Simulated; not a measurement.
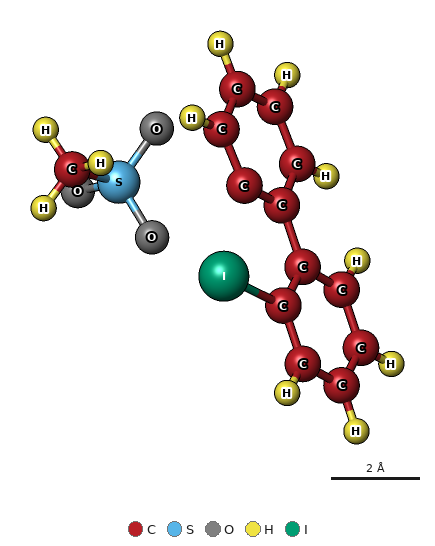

*The structure (ball-and-stick view, seen at a tilt).*

Bond lengths as drawn: C–C 1.39 to 1.48 Å, C–H 1.10 to 1.11 Å, C–I 2.16 Å, C–S 1.83 Å and O–S 1.49 to 1.53 Å.

## Run report: C₁₃H₁₁IO₃S (charge −1), single-point calculation

- system: C₁₃H₁₁IO₃S (dibenziodolium mesylate), charge −1, multiplicity 2
- method: UKS PBE0-D4/def2-TZVP

The geometry comes from this level: PBE-D4/def2-SVP.

## Input file
```yaml
crystal:
  periodic: [false, false, false]
  atoms:
    - {symbol: C, position_ang: [-5.492565, 0.863213, -1.513912]}
    - {symbol: S, position_ang: [-3.705770, 0.601664, -1.233289]}
    - {symbol: O, position_ang: [-3.162228, 1.974657, -0.964454]}
    - {symbol: O, position_ang: [-3.715155, -0.301886, -0.000392]}
    - {symbol: O, position_ang: [-3.197478, -0.062691, -2.468018]}
    - {symbol: H, position_ang: [-5.603960, 1.516657, -2.400058]}
    - {symbol: H, position_ang: [-5.965754, -0.120363, -1.694102]}
    - {symbol: H, position_ang: [-5.924289, 1.346333, -0.617418]}
    - {symbol: C, position_ang: [1.150137, 2.582930, -1.579926]}
    - {symbol: C, position_ang: [2.473179, 2.239550, -1.233530]}
    - {symbol: C, position_ang: [2.740634, 1.133066, -0.415323]}
    - {symbol: C, position_ang: [1.673115, 0.336852, 0.078912]}
    - {symbol: C, position_ang: [0.383447, 0.724613, -0.294783]}
    - {symbol: C, position_ang: [0.072900, 1.810230, -1.102568]}
    - {symbol: I, position_ang: [-1.277805, -1.054851, 0.743794]}
    - {symbol: C, position_ang: [0.713592, -1.609746, 1.358523]}
    - {symbol: C, position_ang: [0.869839, -2.739764, 2.178007]}
    - {symbol: C, position_ang: [2.142182, -3.146728, 2.605669]}
    - {symbol: C, position_ang: [3.271489, -2.411624, 2.207401]}
    - {symbol: C, position_ang: [3.117099, -1.285356, 1.391247]}
    - {symbol: C, position_ang: [1.844815, -0.853292, 0.945320]}
    - {symbol: H, position_ang: [0.961478, 3.457665, -2.225616]}
    - {symbol: H, position_ang: [3.312412, 2.846327, -1.610684]}
    - {symbol: H, position_ang: [3.787742, 0.891658, -0.167532]}
    - {symbol: H, position_ang: [-0.984325, 2.040346, -1.338809]}
    - {symbol: H, position_ang: [-0.024637, -3.307835, 2.480633]}
    - {symbol: H, position_ang: [2.250755, -4.035557, 3.247622]}
    - {symbol: H, position_ang: [4.278160, -2.717151, 2.534346]}
    - {symbol: H, position_ang: [4.010982, -0.718898, 1.088943]}
basis:
  gaussian: {orbitals: def2-TZVP, fitting: {mean_field: def2-universal-jkfit}, initial_orbitals: start.molden}
total_charge: -1
magnetization: {spin_polarized: true, initial_magnetization: 1}
hamiltonian: {xc: pbe0, dispersion: d4}
scf: {omitted_lower_state_checks: [starts]}
output: {orbitals: {seedname: orbitals}}
```

Machine: 2 CPU threads and a GPU, shared host.

Run as:
```bash
dft run in.yaml --threads 2 --pin off --events-out ev --progress --plain --max-ram 20480MiB --backend cuda --devices 0, --max-vram 18GiB
```

## What the program printed
```
Functional definition: PBE0
  name "PBE0"
  cite "Adamo & Barone, J. Chem. Phys. 110, 6158 (1999) doi:10.1063/1.478522"
  cite "Perdew, Burke & Ernzerhof, Phys. Rev. Lett. 77, 3865 (1996) doi:10.1103/PhysRevLett.77.3865"
  parent pbe
  parameter a = 0.25
  parameter kappa = 0.804
  parameter beta = 0.06672455060314922
  exchange = (1 - a)*pbe_x(kappa = kappa, mu = beta*pi^2/3) + a*exact_x
  correlation = pbe_c(beta = beta)
these checks for a lower state are left out or cut short: starts
1750 factors; integrals over basis functions are off by at most 8.8e-1 eV
mean field evaluation 1: about -38706.8600 eV, gradient 1.8e2 eV
mean field evaluation 2: about -38718.6551 eV, gradient 1.1e1 eV
mean field evaluation 4: about -38719.1864 eV, gradient 5.2e-1 eV
mean field evaluation 8: about -38719.1907 eV, gradient 2.0e-5 eV
mean field -38719.19069653 eV, -1422.9040132873 hartree, gradient 2.0e-5 eV, S^2 0.764143; 0 other end points of the search recorded, 0 dependent functions left out
reference -38719.19075256 eV, -1422.9040153464 hartree; 78, 77 occupied and 571, 572 virtual orbitals, 1750 factors
Total energy: -38720.26085751 eV, -1422.9433409781 hartree
Checks for a lower state left out: starts
```

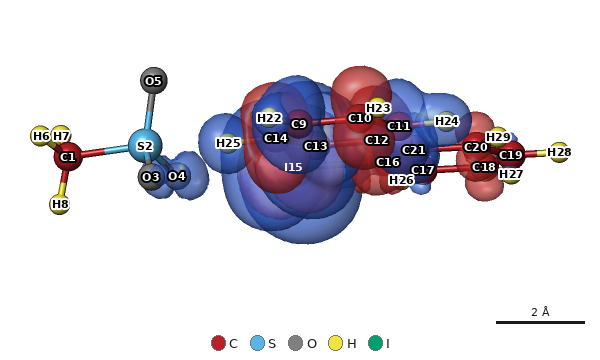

*Isosurfaces of the spin density at +0.003 (blue) and −0.003 e/Å³ (red), seen from the side.*

The unpaired spin (1 electron) lies mostly on C13 (about 0.6) and I15 (about 0.3), in electrons by Hirshfeld's partition.

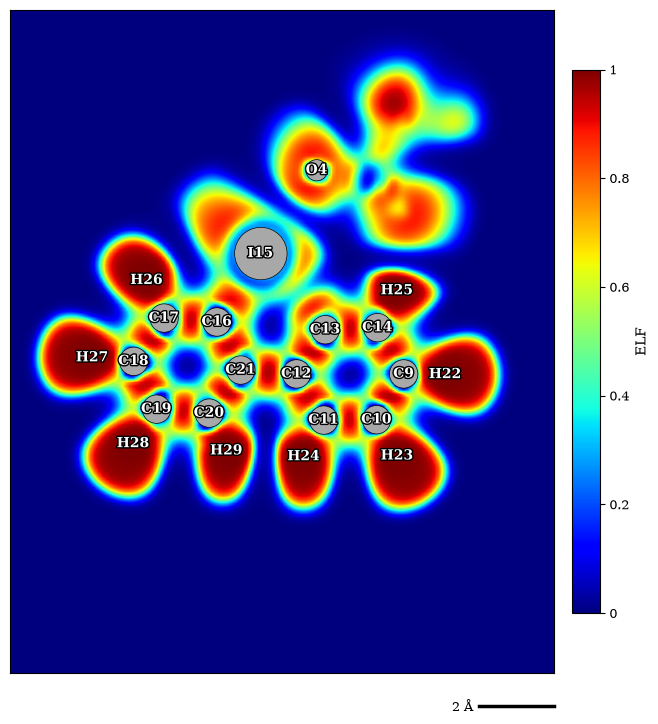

*ELF on the plane of atoms C12, C11 and H24. Grey discs, where drawn, cover atomic cores.*

The section cuts through O, C, I and H sites. I15···O4 (2.66 Å): the ELF is only about 0.15 between them. C–C (1.48 Å): the ELF peaks at about 0.95 between the atoms, which marks localised, shared-pair bonding.

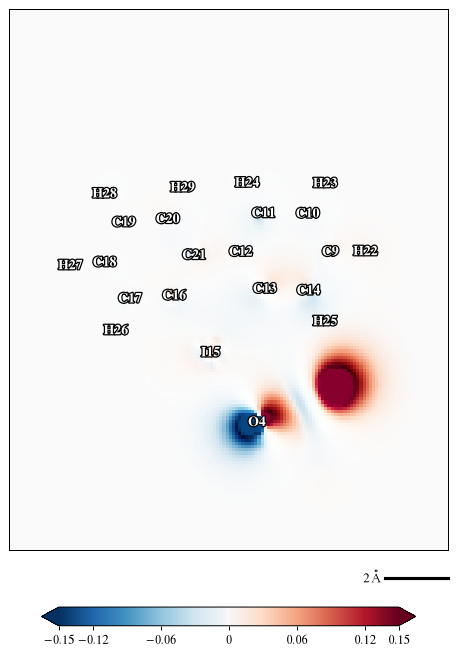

*The HOMO (β) on the plane of atoms C17, C18 and C19 (values in Å⁻³ᐟ²; the overall sign is arbitrary).*

Its energy is −3.25 eV.

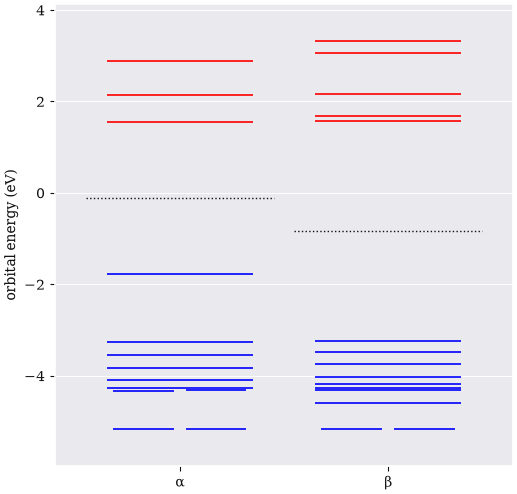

*Orbital energies near the frontier for α and β spins; the dotted line parts filled from empty levels, and levels within 0.02 eV of each other stand side by side.*

α: highest filled −1.77 eV, lowest empty 1.54 eV, 3.31 eV apart; β: highest filled −3.25 eV, lowest empty 1.58 eV, 4.83 eV apart.

## Summary

| quantity | value |
| --- | --- |
| outcome | converged |
| total energy | −38720.2609 eV |
| mean-field energy | −38719.1908 eV |
| dispersion energy | −1.0701 eV |
| ⟨S²⟩ | 0.764 |
| SCF solution under orbital rotations | stable |
| HOMO (either spin) | −1.77 eV |
| LUMO (either spin) | 1.54 eV |
| wall time | 7.5 s (CPU time 9.2 s) |
| peak memory | 1.1 GiB |

Hardware used: one NVIDIA H100 GPU, with 2 threads of AMD EPYC 7R13. The machine and GPU were shared with other jobs. The program was a development build.
